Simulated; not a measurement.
**Run report: Cu, geometry relaxation**

The run: geometry relaxation of Cu (Fm-3m, 1 atom in the cell). Method and program: DFT PBE, scalar-relativistic, plane waves, PAW, no spin polarisation.

The structure was made by swapping elements on the sites of another compound; it need not be a known phase. It belongs to a series of runs on one base structure; here: Ag -> Cu on all its sites, cell and atoms relaxed. Figures and captions count atoms from 1; the log counts them from 0 in places.

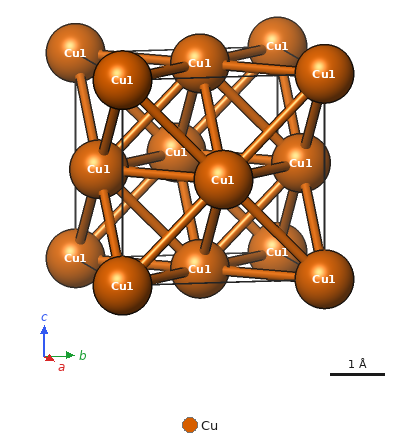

**Figure 1.** The input geometry (ball-and-stick view of the cell 4 times as large as that of the calculation, set on its symmetry axes, seen slightly off an axis; atoms are numbered from 1 in the order of the input). Near neighbours in the crystal (not all of them lie inside the picture): Cu has 12 Cu at 2.75 Å.

### Summary

```json
{"quantity": "outcome", "value": "converged"}
{"quantity": "space group (tolerance 0.01 Å)", "value": "Fm-3m (225)"}
{"quantity": "electrons treated", "value": "19"}
{"quantity": "free energy", "value": "−6625.1445 eV"}
{"quantity": "Fermi energy", "value": "16.309 eV"}
{"quantity": "gap on the k-point mesh", "value": "none (metallic)"}
{"quantity": "pressure", "value": "−0.09 GPa"}
{"quantity": "final volume", "value": "12.03 Å³"}
{"quantity": "largest force (length of the vector) at the end", "value": "under 0.001 eV/Å"}
{"quantity": "final cell", "value": "a = 2.572 Å, b = 2.572 Å, c = 2.572 Å, α = 60.00°, β = 60.00°, γ = 60.00°"}
{"quantity": "hardware", "value": "1 thread of Arm Neoverse V2, 24 GiB of memory available, shared host"}
{"quantity": "wall time", "value": "2.5 s"}
{"quantity": "peak memory", "value": "0.26 GiB"}
```

### The input
```yaml
crystal:
  lattice:
    - [0.0, 1.9458833329, 1.9458833329]
    - [1.9458833329, 0.0, 1.9458833329]
    - [1.9458833329, 1.9458833329, 0.0]
  atoms:
    - { symbol: Cu, position: [0.0, 0.0, 0.0] }
basis:
  ecutwfc: 420
kpoints:
  mp_grid: { grid: [8, 8, 8] }
hamiltonian:
  xc: pbe
scf:
  occupations: { method: gaussian, width: 0.1 }
output:
  forces: true
  stress: true
  eigenvalues: true
relax:
  adjacent_minimum: "off"
  f_tol: 0.05
  max_steps: 60
  cell: { stress_tol: 0.5 }
```

Launch command:
```bash
dft run input.yaml --threads 1 --pin off --max-ram 2560MiB --backend cpu --events-out ev --progress --plain --runs-dir out
```

### Log
```
Engine: dft, aarch64-unknown-linux-gnu
Pseudopotentials: kind: paw
Pseudopotential: Cu, paw, valence charge 19, recommended cutoff 420 eV (normal), Cu.paw
Functional definition: PBE
  parameter kappa = 0.804
  parameter beta = 0.06672455060314922
  exchange = pbe_x(kappa = kappa, mu = beta*pi^2/3)
  correlation = pbe_c(beta = beta)
Crystal: 1 atoms, lattice volume = 14.736 Å³
Basis set: ecut = 420 eV, 283 PW (Γ), exchange–correlation on 40×40×40 points (8 copies of the dense FFT grid, shifted against one another)
Bands: 14, of which v1, the nominal top of the filled ones, is band 10 counted from 1 (9 counted from 0)
Symmetry: 48 space group operations
Space group: Fm-3m (ITA 225), of the structure as read, at distance tolerance 2.5e-5 Å
k-points: 29 of 512
Non-local potential: Cu, projectors of the file, l = 0: 3, l = 1: 2, l = 2: 3, l = 3: 1
PAW form: soft (Blöchl's): semilocal exchange-correlation on the pseudo side does not see the compensation charge
PAW one-centre angular grid: Cu, 590 points (default); XC on 64 Gauss nodes
Initial density: superposition of atomic densities (neutral atoms: chi_scale 0, normalization atom), corrected by the library's trained network
Initial wavefunctions: pseudopotential atomic-orbital guess
Functional: x = pbe(κ = 0.804, μ = 0.2195149727645171), c = pbe(β = 0.06672455060314922)
SCF iter   1: F=—  HF=-6624.968176 eV  |F-HF|=—  |Δ(HF+E_count)|=         —  Δρ=1.63e-3  dr2=2.19e-4  ethr=1.77e-3  ⟨swp⟩=5.2  Hψ=1988  notcnv=0
preconditioner: auto → none  [insulator: Δε(μ)=0.350 eV  Ē_g=14.634 eV  σ=0.100 eV  W_gap=0.85  n_scr=8 (ndim 8)  ℏωp=32.1 eV  f_vac=0.000  D(μ)=0.61/eV (n_scr^D=0)  ε∞_Penn≈5.8]
SCF iter   2: F=—  HF=-6624.968201 eV  |F-HF|=—  |Δ(HF+E_count)|=   2.47e-5  Δρ=2.95e-4  dr2=3.43e-6  ethr=1.15e-6  ⟨swp⟩=2.0  Hψ=829  notcnv=0
SCF iter   3: F=—  HF=-6624.968213 eV  |F-HF|=—  |Δ(HF+E_count)|=   1.16e-5  Δρ=1.83e-4  dr2=1.83e-6  ethr=1.80e-8  ⟨swp⟩=2.0  Hψ=633  notcnv=0
iter 4 did not close the SCF: its close was put off for the readings that it lacked (scf_convergence_deferred on its scf_iter line)
SCF iter   4: F=-6624.968213 eV  HF=-6624.968213 eV  |F-HF|=1.30e-8  |Δ(HF+E_count)|=   6.57e-7  Δρ=1.24e-5  dr2=8.19e-9  ethr=9.62e-9  ⟨swp⟩=2.2  Hψ=521  notcnv=0
iter 5 did not close the SCF: its close was put off for the readings that it lacked (scf_convergence_deferred on its scf_iter line)
SCF iter   5: F=-6624.968213 eV  HF=-6624.968213 eV  |F-HF|=1.46e-11  |Δ(HF+E_count)|=   1.50e-8  Δρ=8.48e-7  dr2=3.14e-11  ethr=4.31e-11  ⟨swp⟩=2.1  Hψ=610  notcnv=0
SCF iter   6: F=-6624.968213 eV  HF=-6624.968213 eV  |F-HF|=1.73e-11  |Δ(HF+E_count)|=  5.64e-11  Δρ=2.49e-7  dr2=6.34e-12  ethr=1.00e-12  ⟨swp⟩=2.0  Hψ=1274  notcnv=0
SCF 1 converged in 6 iterations: F = -6624.968213 eV  dr2 = 6.34e-12
  greatest PAW one-centre occupation: 1.000 electrons in one spin orbital (limit 2), on the Cu atom at site 0 (counted from 0), in its partial waves of l = 0
relax step   1: F+E_penalty+E_count = -6624.96821332 eV  Δ(F+E_penalty+E_count) = +0.000e0 eV  max|allowed force component| = 0.000e0 eV/Å  Δτ_max = 0.0000 Å  P = -16.941 GPa  Ω = 14.736 Å³  (6 SCF iters, dr2 threshold 1.00e-7 eV, accepted)
Crystal: 1 atoms, lattice volume = 12.684 Å³
Basis set: ecut = 420 eV, 259 PW (Γ), exchange–correlation on 40×40×40 points (8 copies of the dense FFT grid, shifted against one another)
Initial density: handed on by an earlier stage of this run
Initial wavefunctions: those handed on with the density
iter 1 solved again at ethr=1.19e-3 eV; its pass at ethr=3.10e-3 eV (dr2=2.26e-1 eV) is discarded
SCF iter   1: F=—  HF=-6625.178268 eV  |F-HF|=—  |Δ(HF+E_count)|=         —  Δρ=5.31e-2  dr2=2.27e-1  ethr=1.19e-3  ⟨swp⟩=1.0  Hψ=2767  notcnv=0
preconditioner: auto → none  [insulator: Δε(μ)=0.197 eV  Ē_g=15.932 eV  σ=0.100 eV  W_gap=0.80  n_scr=0 (ndim 8)  ℏωp=34.6 eV  f_vac=0.000  D(μ)=0.77/eV (n_scr^D=8)  ε∞_Penn≈5.7]
SCF iter   2: F=—  HF=-6625.133516 eV  |F-HF|=—  |Δ(HF+E_count)|=   4.48e-2  Δρ=5.39e-3  dr2=3.25e-3  ethr=1.19e-3  ⟨swp⟩=2.8  Hψ=664  notcnv=0
SCF iter   3: F=—  HF=-6625.132088 eV  |F-HF|=—  |Δ(HF+E_count)|=   1.43e-3  Δρ=2.91e-3  dr2=8.60e-4  ethr=1.71e-5  ⟨swp⟩=2.4  Hψ=699  notcnv=0
SCF iter   4: F=—  HF=-6625.131918 eV  |F-HF|=—  |Δ(HF+E_count)|=   1.69e-4  Δρ=2.68e-4  dr2=2.95e-6  ethr=4.52e-6  ⟨swp⟩=1.7  Hψ=522  notcnv=0
SCF iter   5: F=—  HF=-6625.131924 eV  |F-HF|=—  |Δ(HF+E_count)|=   5.92e-6  Δρ=3.45e-5  dr2=7.50e-8  ethr=1.56e-8  ⟨swp⟩=2.0  Hψ=580  notcnv=0
SCF iter   6: F=-6625.131924 eV  HF=-6625.131924 eV  |F-HF|=6.26e-10  |Δ(HF+E_count)|=   2.33e-8  Δρ=2.47e-6  dr2=3.54e-10  ethr=3.95e-10  ⟨swp⟩=2.9  Hψ=1437  notcnv=0
SCF 2 converged in 6 iterations: F = -6625.131924 eV  dr2 = 3.54e-10
relax step   2: F+E_penalty+E_count = -6625.13192425 eV  Δ(F+E_penalty+E_count) = -1.637e-1 eV  max|allowed force component| = 0.000e0 eV/Å  Δτ_max = 0.0000 Å  P = -6.563 GPa  Ω = 12.684 Å³  energy of the carried Pulay correction = +1.097e-3 eV  (6 SCF iters, dr2 threshold 1.00e-7 eV, accepted)
Crystal: 1 atoms, lattice volume = 11.660 Å³
iter 1 solved again at ethr=3.69e-4 eV; its pass at ethr=3.10e-3 eV (dr2=7.01e-2 eV) is discarded
SCF iter   1: F=—  HF=-6625.157041 eV  |F-HF|=—  |Δ(HF+E_count)|=         —  Δρ=3.09e-2  dr2=7.05e-2  ethr=3.69e-4  ⟨swp⟩=1.0  Hψ=2717  notcnv=0
preconditioner: auto → none  [insulator: Δε(μ)=0.178 eV  Ē_g=17.037 eV  σ=0.100 eV  W_gap=0.77  n_scr=0 (ndim 8)  ℏωp=36.1 eV  f_vac=0.000  D(μ)=0.84/eV (n_scr^D=14)  ε∞_Penn≈5.5]
SCF iter   2: F=—  HF=-6625.142551 eV  |F-HF|=—  |Δ(HF+E_count)|=   1.45e-2  Δρ=2.59e-3  dr2=6.26e-4  ethr=3.69e-4  ⟨swp⟩=2.8  Hψ=672  notcnv=0
SCF iter   3: F=—  HF=-6625.142011 eV  |F-HF|=—  |Δ(HF+E_count)|=   5.39e-4  Δρ=1.70e-3  dr2=2.71e-4  ethr=3.29e-6  ⟨swp⟩=2.3  Hψ=747  notcnv=0
SCF iter   4: F=—  HF=-6625.141950 eV  |F-HF|=—  |Δ(HF+E_count)|=   6.15e-5  Δρ=2.00e-4  dr2=1.26e-6  ethr=1.42e-6  ⟨swp⟩=2.0  Hψ=554  notcnv=0
SCF iter   5: F=—  HF=-6625.141949 eV  |F-HF|=—  |Δ(HF+E_count)|=   1.21e-6  Δρ=9.05e-6  dr2=6.95e-9  ethr=6.62e-9  ⟨swp⟩=2.0  Hψ=679  notcnv=0
SCF iter   6: F=-6625.141949 eV  HF=-6625.141949 eV  |F-HF|=3.18e-11  |Δ(HF+E_count)|=   1.47e-9  Δρ=1.11e-6  dr2=2.85e-11  ethr=3.66e-11  ⟨swp⟩=1.8  Hψ=1192  notcnv=0
SCF 3 converged in 6 iterations: F = -6625.141949 eV  dr2 = 2.85e-11
relax step   3: F+E_penalty+E_count = -6625.14194871 eV  Δ(F+E_penalty+E_count) = -1.002e-2 eV  max|allowed force component| = 0.000e0 eV/Å  Δτ_max = 0.0000 Å  P = +4.567 GPa  Ω = 11.660 Å³  energy of the carried Pulay correction = +1.709e-3 eV  (6 SCF iters, dr2 threshold 1.00e-7 eV, accepted)
Crystal: 1 atoms, lattice volume = 12.033 Å³
iter 1 solved again at ethr=5.57e-5 eV; its pass at ethr=3.10e-3 eV (dr2=1.06e-2 eV) is discarded
SCF iter   1: F=—  HF=-6625.148991 eV  |F-HF|=—  |Δ(HF+E_count)|=         —  Δρ=1.17e-2  dr2=1.07e-2  ethr=5.57e-5  ⟨swp⟩=1.0  Hψ=2669  notcnv=0
preconditioner: auto → none  [insulator: Δε(μ)=0.295 eV  Ē_g=16.910 eV  σ=0.100 eV  W_gap=0.85  n_scr=0 (ndim 8)  ℏωp=35.5 eV  f_vac=0.000  D(μ)=0.61/eV (n_scr^D=8)  ε∞_Penn≈5.4]
SCF iter   2: F=—  HF=-6625.146776 eV  |F-HF|=—  |Δ(HF+E_count)|=   2.22e-3  Δρ=9.40e-4  dr2=5.99e-5  ethr=5.57e-5  ⟨swp⟩=2.6  Hψ=582  notcnv=0
SCF iter   3: F=—  HF=-6625.146688 eV  |F-HF|=—  |Δ(HF+E_count)|=   8.73e-5  Δρ=6.46e-4  dr2=4.29e-5  ethr=3.15e-7  ⟨swp⟩=2.2  Hψ=679  notcnv=0
SCF iter   4: F=—  HF=-6625.146678 eV  |F-HF|=—  |Δ(HF+E_count)|=   9.97e-6  Δρ=8.75e-5  dr2=2.34e-7  ethr=2.26e-7  ⟨swp⟩=2.6  Hψ=580  notcnv=0
iter 5 did not close the SCF: its close was put off for the readings that it lacked (scf_convergence_deferred on its scf_iter line)
SCF iter   5: F=-6625.146679 eV  HF=-6625.146679 eV  |F-HF|=8.19e-10  |Δ(HF+E_count)|=   7.23e-7  Δρ=4.52e-6  dr2=2.14e-9  ethr=1.23e-9  ⟨swp⟩=2.0  Hψ=680  notcnv=0
SCF iter   6: F=-6625.146679 eV  HF=-6625.146679 eV  |F-HF|=1.82e-12  |Δ(HF+E_count)|=  3.82e-11  Δρ=5.02e-7  dr2=1.98e-11  ethr=1.13e-11  ⟨swp⟩=1.6  Hψ=1132  notcnv=0
SCF 4 converged in 6 iterations: F = -6625.146679 eV  dr2 = 1.98e-11
relax step   4: F+E_penalty+E_count = -6625.14667896 eV  Δ(F+E_penalty+E_count) = -4.730e-3 eV  max|allowed force component| = 0.000e0 eV/Å  Δτ_max = 0.0000 Å  P = -0.156 GPa  Ω = 12.033 Å³  energy of the carried Pulay correction = +1.481e-3 eV  (6 SCF iters, dr2 threshold 1.00e-7 eV, accepted)
Basis set: ecut = 420 eV, 259 PW (Γ), exchange–correlation on 36×36×36 points (8 copies of the dense FFT grid, shifted against one another)
Initial wavefunctions: pseudopotential atomic-orbital guess (no wavefunctions were taken with the density)
iter 1 solved again at ethr=3.29e-8 eV; its pass at ethr=3.10e-3 eV (dr2=6.25e-6 eV) is discarded
SCF iter   1: F=—  HF=-6625.144465 eV  |F-HF|=—  |Δ(HF+E_count)|=         —  Δρ=4.94e-4  dr2=6.41e-6  ethr=3.29e-8  ⟨swp⟩=3.0  Hψ=3200  notcnv=0
preconditioner: auto → none  [insulator: Δε(μ)=0.268 eV  Ē_g=16.841 eV  σ=0.100 eV  W_gap=0.85  n_scr=0 (ndim 8)  ℏωp=35.5 eV  f_vac=0.000  D(μ)=0.62/eV (n_scr^D=8)  ε∞_Penn≈5.4]
SCF iter   2: F=—  HF=-6625.144470 eV  |F-HF|=—  |Δ(HF+E_count)|=   4.86e-6  Δρ=3.87e-4  dr2=8.05e-6  ethr=3.29e-8  ⟨swp⟩=2.0  Hψ=664  notcnv=0
SCF iter   3: F=—  HF=-6625.144479 eV  |F-HF|=—  |Δ(HF+E_count)|=   9.07e-6  Δρ=1.70e-4  dr2=1.78e-6  ethr=3.29e-8  ⟨swp⟩=2.3  Hψ=602  notcnv=0
SCF iter   4: F=—  HF=-6625.144482 eV  |F-HF|=—  |Δ(HF+E_count)|=   2.74e-6  Δρ=1.95e-5  dr2=1.35e-8  ethr=9.37e-9  ⟨swp⟩=2.0  Hψ=548  notcnv=0
iter 5 did not close the SCF: its close was put off for the readings that it lacked (scf_convergence_deferred on its scf_iter line)
SCF iter   5: F=-6625.144482 eV  HF=-6625.144482 eV  |F-HF|=0.00e0  |Δ(HF+E_count)|=   1.84e-8  Δρ=4.16e-7  dr2=8.15e-12  ethr=7.08e-11  ⟨swp⟩=2.5  Hψ=666  notcnv=0
SCF iter   6: F=-6625.144482 eV  HF=-6625.144482 eV  |F-HF|=2.73e-12  |Δ(HF+E_count)|=  1.00e-11  Δρ=2.76e-8  dr2=3.90e-14  ethr=1.00e-12  ⟨swp⟩=2.1  Hψ=1209  notcnv=0
SCF 5 converged in 6 iterations: F = -6625.144482 eV  dr2 = 3.90e-14
relax step   5: F+E_penalty+E_count = -6625.14448168 eV  Δ(F+E_penalty+E_count) = +2.197e-3 eV  max|allowed force component| = 0.000e0 eV/Å  Δτ_max = 0.0000 Å  P = -0.094 GPa  Ω = 12.033 Å³  stress off target by 9.38e-2 GPa  SCF on the basis re-selected at this cell (its energy is not comparable with the rows above)  (6 SCF iters)
```

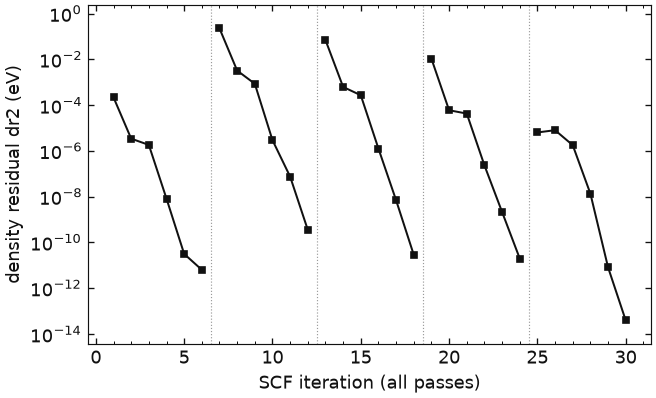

**Figure 2.** Convergence of the self-consistent field: density residual dr2 against the SCF iteration. The dotted lines part the SCF passes of the relaxation: geometry steps, rejected trials and re-solves on a re-selected basis. The 5 passes take 6 iterations each, 30 in all.

```
basis re-selected at this cell: Δ(F+E_penalty+E_count) = +2.197e-3 eV, ΔP = +0.062 GPa vs the last step (what re-selecting the basis moved, of the pressure what is left beyond the Pulay correction that the steps carried, after the strain that the cell walked since its last selection, with what the two solves' SCF thresholds leave and, on support functions, any second-order correction that the steps lacked; it is no measure of the basis error at this ecutwfc). The dense FFT grid was sized anew with the basis: this SCF ran on 18×18×18 points, the steps before it on 20×20×20, so part of this shift can come from that change (see relax.cell in the input reference). This SCF's stress stands 9.38e-2 GPa from its target on what of the cell is left free (relax.cell.stress_tol is 5.00e-1 GPa) and its largest allowed force component is 0.00e0 eV/Å (relax.f_tol is 5.00e-2 eV/Å): within both
SCF converged after 6 iterations
Free energy (F): -6625.144482 eV
Harris-Foulkes:  -6625.144482 eV  (|F-HF|=2.73e-12)
Internal energy: -6625.141360 eV  (E = F + TS)
E sigma→0 (E₀):  -6625.142921 eV
Entropy (-TS):   -0.003122 eV (-3.122 meV/atom)
Fermi energy:    16.308582 eV
--- Per-component energies (eV) ---
  E_band       = -365.693419
  E_kinetic    = 299.761612
  E_local      = -4084.997590  (includes V_loc(G=0)·N_el)
  E_nonlocal   = 390.077717
  E_hartree    = 1798.560564
  E_xc         = -89.422781
  E_vxc        = -115.388438  (∫ρ·V_xc dr)
  E_paw        = -1663.110260  (= ΣΔE_a)
  E_vpaw       = -452.268096  (= ΣTr[D̂ρ^β])
  E_aug_tail   = 0.000258  (compensation charges beyond the density's cutoff)
  E_ewald      = -3276.010880
  E_smearing   = -0.003122  (= −TS)
  E_closure    = -0.000000  (closes the sum)
  Σ components = -6625.144482   (vs F -6625.144482, Δ=0.00e0)
--- Forces (eV/Å), atoms counted from 1 ---
  atom   1  Cu    -0.00000000     0.00000000     0.00000000
  max |Σ_I F_I| component: 6.16e-32 eV/Å
--- Stress (GPa, compression-positive) ---
       -0.093764       0.000000       0.000000
        0.000000      -0.093764       0.000000
        0.000000       0.000000      -0.093764
  P = ⅓ Tr σ = -0.0938 GPa (-0.938 kbar)
--- Band table (eV; the first three rows and the last of 29) ---
  k-point 0: bands = ["-96.1463", "-53.4631", "-53.4631", "-53.4631", "7.1022", "13.4351", "13.4351", "13.4351", "14.2452", "14.2452", "38.8257", "41.1840", "41.1840", "41.1840"]
  k-point 1: bands = ["-96.1444", "-53.4778", "-53.4653", "-53.4653", "7.6589", "13.3272", "13.5272", "13.5272", "14.2169", "14.2169", "34.9251", "39.3722", "39.9945", "39.9945"]
  k-point 2: bands = ["-96.1400", "-53.5131", "-53.4707", "-53.4707", "9.2032", "13.1823", "13.5888", "13.5888", "14.3273", "14.3273", "28.6303", "38.6627", "38.7820", "38.7820"]
  k-point 28: bands = ["-96.1295", "-53.5298", "-53.5298", "-53.5020", "12.3370", "12.9313", "12.9313", "14.2033", "14.9470", "22.4820", "22.4820", "24.5844", "24.9497", "44.2537"]
--- Relaxed structure (4 steps of the walk, 4 accepted, 1 SCFs on fresh bases) ---
  F+E_penalty+E_count = -6625.14448168 eV   max|allowed force component| = 0.000e0 eV/Å   (the final SCF, on the basis selected at the relaxed cell)
  cell:  # Å, volume = 12.0329 Å³
    - [-5.1909101003193216e-34, 1.8187790803073103, 1.8187790803073103]
    - [1.8187790803073103, -4.776912862770244e-35, 1.8187790803073103]
    - [1.8187790803073103, 1.8187790803073103, -1.019074406579118e-34]
  atoms:
    - { symbol: Cu, position: [0.0, 0.0, 0.0] }
```

### Trajectory as extended XYZ (Å, eV, eV/Å), 5 frames, from step=1 to step=5
```
1
Lattice="0.0000 1.9459 1.9459 1.9459 0.0000 1.9459 1.9459 1.9459 0.0000" Properties=species:S:1:pos:R:3:forces:R:3 step=1 energy=-6624.96821 pressure_GPa=-16.94
Cu    0.0000    0.0000    0.0000    0.0000   0.0000   0.0000
1
Lattice="0.0000 1.8510 1.8510 1.8510 0.0000 1.8510 1.8510 1.8510 0.0000" Properties=species:S:1:pos:R:3:forces:R:3 step=2 energy=-6625.13192 pressure_GPa=-6.56
Cu    0.0000    0.0000    0.0000    0.0000   0.0000   0.0000
1
Lattice="0.0000 1.7998 1.7998 1.7998 0.0000 1.7998 1.7998 1.7998 0.0000" Properties=species:S:1:pos:R:3:forces:R:3 step=3 energy=-6625.14195 pressure_GPa=4.57
Cu    0.0000    0.0000    0.0000    0.0000   0.0000   0.0000
1
Lattice="0.0000 1.8188 1.8188 1.8188 0.0000 1.8188 1.8188 1.8188 0.0000" Properties=species:S:1:pos:R:3:forces:R:3 step=4 energy=-6625.14668 pressure_GPa=-0.16
Cu    0.0000    0.0000    0.0000    0.0000   0.0000   0.0000
1
Lattice="0.0000 1.8188 1.8188 1.8188 0.0000 1.8188 1.8188 1.8188 0.0000" Properties=species:S:1:pos:R:3:forces:R:3 step=5 energy=-6625.14448 pressure_GPa=-0.09
Cu    0.0000    0.0000    0.0000    0.0000   0.0000   0.0000
```
